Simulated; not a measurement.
# Single-point calculation, with input and output: Au

The run: single-point calculation of Au (P6₃/mmc, 4 atoms in the cell). Method and program: DFT r2SCAN, scalar-relativistic, plane waves, PAW, no spin polarisation.

The structure derives from an entry of the Crystallography Open Database. It belongs to a series of runs on one base structure; here: the relaxed cell repeated 2 times. Figures and captions count atoms from 1; the log counts them from 0 in places.

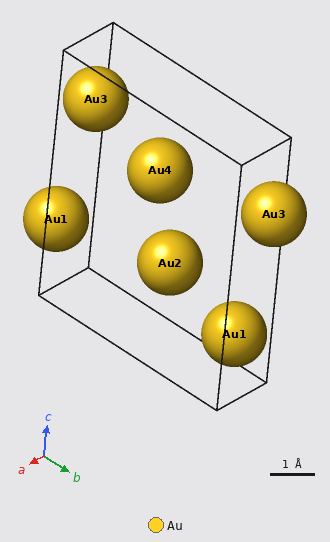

**Figure 1.** The structure as given in the input (spheres-only view of the cell of the calculation, seen slightly off an axis; atoms are numbered from 1 in the order of the input). An atom can appear more than once, as a periodic image.

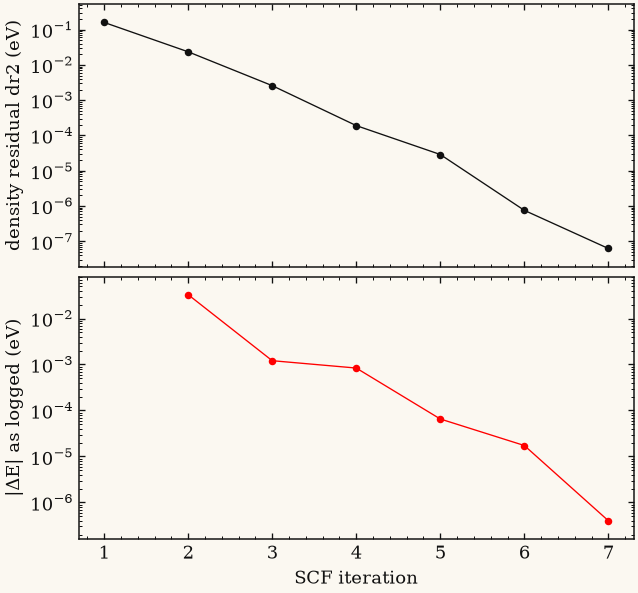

**Figure 2.** Convergence of the self-consistent field: density residual dr2 and size of the energy change against the SCF iteration. The residual falls at every step.

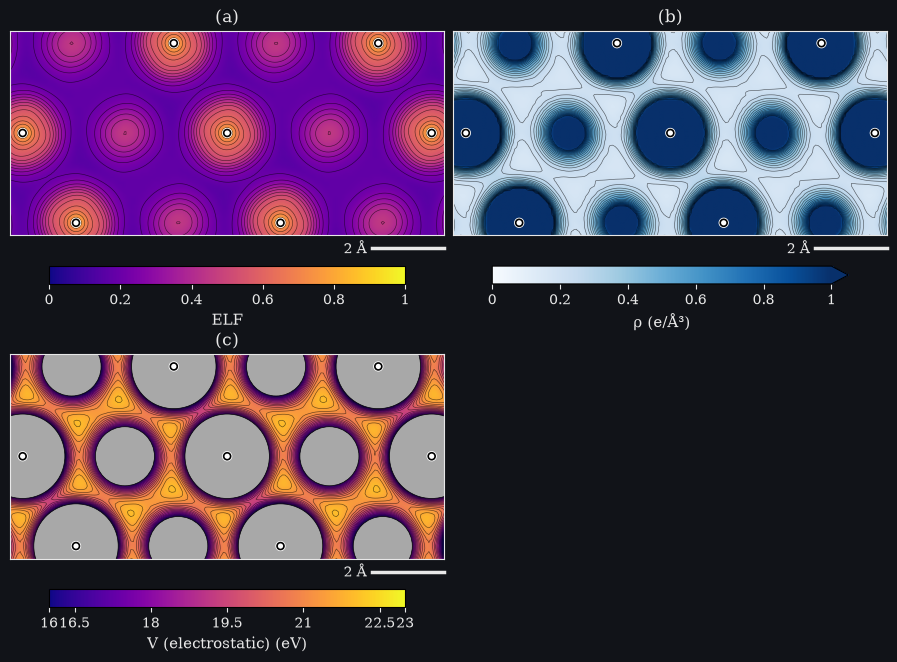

**Figure 3.** (a) ELF; (b) valence charge density (pseudo); (c) electrostatic potential energy of an electron on the (11̄0) plane of the calculation cell. Circles mark the nuclei in the plane (Au). Grey discs, where drawn, cover atomic cores. Au–Au (2.89 Å): ρ at the midpoint is about 0.28 e/Å³; the ELF is about 0.20 at the midpoint; no shared electron pair. Away from the nuclei the density in this plane falls to 0.16 e/Å³ at its lowest. The strong features right at Au lie inside the PAW spheres (semicore, d or f shells) and say nothing about bonding. Outside the cores the potential energy rises away from the atoms and is highest about 1.8 Å from the nearest atoms; outside the discs it spans about 6 eV, and its zero is arbitrary. In a PAW calculation such maps are meaningful between the atoms, not at the nuclei.

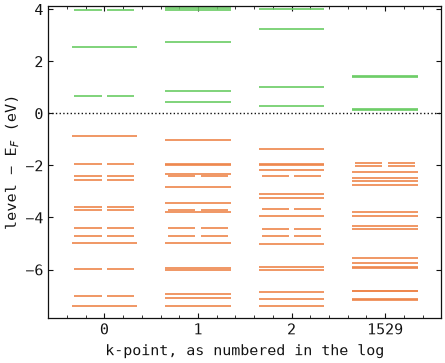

**Figure 4.** Kohn–Sham levels near the Fermi level (dotted) at the few k-points that the log prints; levels within 0.02 eV of each other stand side by side. The system is metallic on the full mesh.

These pictures come from the run below.

## Input file
```yaml
crystal:
  lattice:
    - [-2.8902925734, 0.0, 0.0]
    - [0.0, 5.0061335859, 0.0]
    - [1.4451462867, -2.5030667929, -4.8647156952]
  atoms:
    - { symbol: Au, position: [0.625, 0.9583333333, 0.25] }
    - { symbol: Au, position: [0.125, 0.4583333333, 0.25] }
    - { symbol: Au, position: [0.375, 0.0416666667, 0.75] }
    - { symbol: Au, position: [0.875, 0.5416666667, 0.75] }
basis:
  ecutwfc: 500
kpoints:
  mp_grid: { grid: [22, 22, 22] }
hamiltonian:
  xc: r2scan
scf:
  occupations: { method: gaussian, width: 0.15 }
output:
  forces: true
  stress: true
  eigenvalues: true
  write_density: true
  write_potential: true
  elf: true
  volumetric_format: npy
```

Launched with:
```bash
dft run input.yaml --threads 2 --pin off --max-ram 5120MiB --backend cpu --events-out ev --progress --plain --runs-dir out
```

## The program's output
```
Engine: dft, x86_64-unknown-linux-gnu
Pseudopotentials: kind: paw
Pseudopotential: Au, paw, valence charge 19, recommended cutoff 500 eV (meta_gga), Au.paw
Functional definition: r2SCAN
  parameter k0 = 0.174
  parameter k1 = 0.065
  parameter a1 = 4.9479
  exchange = r2scan_x(k0 = k0, k1 = k1, a1 = a1)
  correlation = r2scan_c
Crystal: 4 atoms, lattice volume = 70.388 Å³
Basis set: ecut = 500 eV, 1777 PW (Γ), exchange–correlation on 96×160×180 points (64 copies of the dense FFT grid, shifted against one another)
Bands: 46, of which v1, the nominal top of the filled ones, is band 38 counted from 1 (37 counted from 0)
Symmetry: 16 space group operations
Space group: P63/mmc (ITA 194), of the structure as read, at distance tolerance 4.1e-5 Å
k-points: 1530 of 10648
Non-local potential: Au, projectors of the file, l = 0: 3, l = 1: 2, l = 2: 2, l = 3: 1
PAW form: soft (Blöchl's): semilocal exchange-correlation on the pseudo side does not see the compensation charge
PAW frozen core: Au, regenerated for the run's functional (the file was generated under x = pbe(κ = 0.804, μ = 0.2195149727645171), c = pbe(β = 0.06672455060314922))
PAW one-centre angular grid: Au, 590 points (default); XC on 160 Gauss nodes
Initial density: superposition of atomic densities (neutral atoms: chi_scale 0, normalization atom), corrected by the library's trained network
Initial wavefunctions: pseudopotential atomic-orbital guess
Functional: x = r2scan, c = r2scan; τ floored in thin density (d = 2e-4 eV/Å³)
SCF iter   1: F=—  HF=-52654.043140 eV  |F-HF|=—  |Δ(HF+E_count)|=         —  Δρ=1.49e-2  dr2=1.60e-1  dr2_τ=1.15e-2  ethr=1.77e-3  ⟨swp⟩=5.9  Hψ=232271  notcnv=0  defer=1140
preconditioner: auto → Kerker (q_TF=auto, 2.763 Å⁻¹)  [metal: Δε(μ)=0.006 eV  Ē_g=11.165 eV  σ=0.150 eV  W_gap=0.02  n_scr=22 (ndim 8)  ℏωp=29.4 eV  f_vac=0.000  D(μ)=1.13/eV (n_scr^D=6)]
SCF iter   2: F=—  HF=-52654.010167 eV  |F-HF|=—  |Δ(HF+E_count)|=   3.30e-2  Δρ=5.95e-3  dr2=2.35e-2  dr2_τ=4.22e-3  ethr=2.10e-4  ⟨swp⟩=2.6  Hψ=113484  notcnv=0  defer=1317
SCF iter   3: F=—  HF=-52654.011373 eV  |F-HF|=—  |Δ(HF+E_count)|=   1.21e-3  Δρ=2.14e-3  dr2=2.58e-3  dr2_τ=1.12e-4  ethr=3.09e-5  ⟨swp⟩=2.0  Hψ=92004  notcnv=0  defer=1317
SCF iter   4: F=—  HF=-52654.012210 eV  |F-HF|=—  |Δ(HF+E_count)|=   8.37e-4  Δρ=6.35e-4  dr2=1.90e-4  dr2_τ=1.63e-5  ethr=3.40e-6  ⟨swp⟩=2.0  Hψ=125169  notcnv=0  defer=1317
SCF iter   5: F=—  HF=-52654.012275 eV  |F-HF|=—  |Δ(HF+E_count)|=   6.53e-5  Δρ=1.86e-4  dr2=2.88e-5  dr2_τ=1.62e-6  ethr=2.50e-7  ⟨swp⟩=2.7  Hψ=121672  notcnv=0  defer=1317
SCF iter   6: F=—  HF=-52654.012258 eV  |F-HF|=—  |Δ(HF+E_count)|=   1.73e-5  Δρ=3.20e-5  dr2=7.52e-7  dr2_τ=2.66e-8  ethr=3.79e-8  ⟨swp⟩=2.0  Hψ=100484  notcnv=0  defer=1317
SCF iter   7: F=-52654.012258 eV  HF=-52654.012258 eV  |F-HF|=2.50e-8  |Δ(HF+E_count)|=   4.00e-7  Δρ=9.28e-6  dr2=6.23e-8  dr2_τ=6.53e-9  ethr=1.32e-10  ⟨swp⟩=13.2  Hψ=517226  notcnv=0
SCF 1 converged in 7 iterations: F = -52654.012258 eV  dr2 = 6.23e-8
  greatest PAW one-centre occupation: 1.003 electrons in one spin orbital (limit 2), on the Au atom at site 3 (counted from 0), in its partial waves of l = 0
SCF converged after 7 iterations
Free energy (F): -52654.012258 eV
Harris-Foulkes:  -52654.012258 eV  (|F-HF|=2.50e-8)
Internal energy: -52653.998848 eV  (E = F + TS)
E sigma→0 (E₀):  -52654.005553 eV
Entropy (-TS):   -0.013410 eV (-3.353 meV/atom)
Fermi energy:    19.631995 eV
--- Per-component energies (eV) ---
  E_band       = -960.178655
  E_kinetic    = 2421.094346
  E_local      = -7035.939072  (includes V_loc(G=0)·N_el)
  E_nonlocal   = 303.988250
  E_hartree    = 2997.380271
  E_xc         = -871.737038
  E_vxc        = -1226.015218  (∫ρ·V_xc dr)
  E_paw        = -38925.249850  (= ΣΔE_a)
  E_vpaw       = -1501.750113  (= ΣTr[D̂ρ^β])
  E_aug_tail   = 0.002871  (compensation charges beyond the density's cutoff)
  E_vtau       = 83.661434  (kinetic-family band-sum trace: ∫τ·v_τ [+ j·A + Jᵃ·Aᵃ] dr)
  E_ewald      = -11542.833332
  E_core_change = -0.705295  (= ΣΔE_core)
  E_smearing   = -0.013410  (= −TS)
  E_closure    = 0.000000  (closes the sum)
  Σ components = -52654.012258   (vs F -52654.012258, Δ=0.00e0)
--- Forces (eV/Å), atoms counted from 1 ---
  atom   1  Au    -0.00000000     0.00145200     0.00000000
  atom   2  Au    -0.00000000     0.00145200     0.00000000
  atom   3  Au     0.00000000    -0.00145200    -0.00000000
  atom   4  Au     0.00000000    -0.00145200    -0.00000000
  max |Σ_I F_I| component: 2.60e-18 eV/Å
--- Stress (GPa, compression-positive) ---
        0.009242       0.000000       0.000000
        0.000000      -0.184650       0.000000
        0.000000       0.000000      -0.290926
  P = ⅓ Tr σ = -0.1554 GPa (-1.554 kbar)
--- Band table (eV; the first three rows and the last of 1530) ---
  k-point 0: bands = ["-87.9046", "-87.8953", "-87.8914", "-87.8914", "-38.8852", "-38.8852", "-38.8640", "-38.7357", "-38.7357", "-38.7334", "-38.7334", "-38.7048", "-38.7038", "-38.6786", "-38.6778", "-38.6776", "9.8809", "12.2194", "12.6238", "12.6238", "13.6341", "13.6341", "14.6431", "14.9310", "14.9312", "15.2275", "15.2277", "15.9092", "15.9098", "16.0291", "16.0291", "17.0703", "17.0703", "17.2321", "17.2327", "17.6703", "17.6703", "18.7760", "20.2815", "20.2815", "22.1938", "23.6012", "23.6012", "33.2812", "33.2812", "33.6693"]
  k-point 1: bands = ["-87.9046", "-87.8954", "-87.8916", "-87.8912", "-38.8870", "-38.8829", "-38.8631", "-38.7386", "-38.7378", "-38.7328", "-38.7296", "-38.7047", "-38.7036", "-38.6788", "-38.6787", "-38.6777", "9.8982", "12.2194", "12.5573", "12.6970", "13.6034", "13.6766", "14.6392", "14.9266", "14.9268", "15.2225", "15.2227", "15.8613", "15.9222", "15.9228", "16.2030", "16.8089", "17.2296", "17.2302", "17.3017", "17.6599", "17.6806", "18.6246", "20.0808", "20.4786", "22.3776", "23.5902", "23.6770", "33.0825", "33.1980", "33.3358"]
  k-point 2: bands = ["-87.9045", "-87.8955", "-87.8918", "-87.8910", "-38.8881", "-38.8800", "-38.8603", "-38.7427", "-38.7414", "-38.7300", "-38.7265", "-38.7043", "-38.7032", "-38.6816", "-38.6791", "-38.6781", "9.9499", "12.2188", "12.5052", "12.7650", "13.6000", "13.7187", "14.6281", "14.9146", "14.9148", "15.2078", "15.2080", "15.7022", "15.9599", "15.9605", "16.3799", "16.5394", "17.2218", "17.2224", "17.4743", "17.6496", "17.6906", "18.2446", "19.9023", "20.6555", "22.8556", "23.6464", "23.8134", "32.7380", "32.7412", "33.2706"]
  k-point 1529: bands = ["-87.8926", "-87.8924", "-87.8904", "-87.8902", "-38.8869", "-38.8857", "-38.8689", "-38.8653", "-38.7648", "-38.7592", "-38.7518", "-38.7497", "-38.7232", "-38.7211", "-38.7209", "-38.7202", "12.4669", "12.4967", "12.8038", "12.8253", "13.6968", "13.7453", "13.8869", "14.0781", "15.1955", "15.2992", "15.6774", "15.8386", "16.8908", "17.0409", "17.1537", "17.3783", "17.6107", "17.6200", "17.7170", "17.7241", "19.7464", "19.8074", "21.0125", "21.0799", "24.2320", "24.4883", "24.5673", "24.7534", "30.4295", "31.0872"]
```

## Summary

```tsv
quantity	value
outcome	converged
space group (tolerance 0.01 Å)	P6₃/mmc (194)
electrons treated	76
free energy	−52654.0123 eV
Fermi energy	19.632 eV
gap on the k-point mesh	none (metallic)
pressure	−0.16 GPa
largest force (length of the vector)	0.001 eV/Å
hardware	2 threads of Intel Xeon @ 2.90GHz (Ice Lake), 192 GiB of memory available, shared host
wall time	4.4 min (CPU time 8.5 min)
peak memory	3.6 GiB
```

## Remarks

Spin–orbit coupling is left out, which matters for Au.
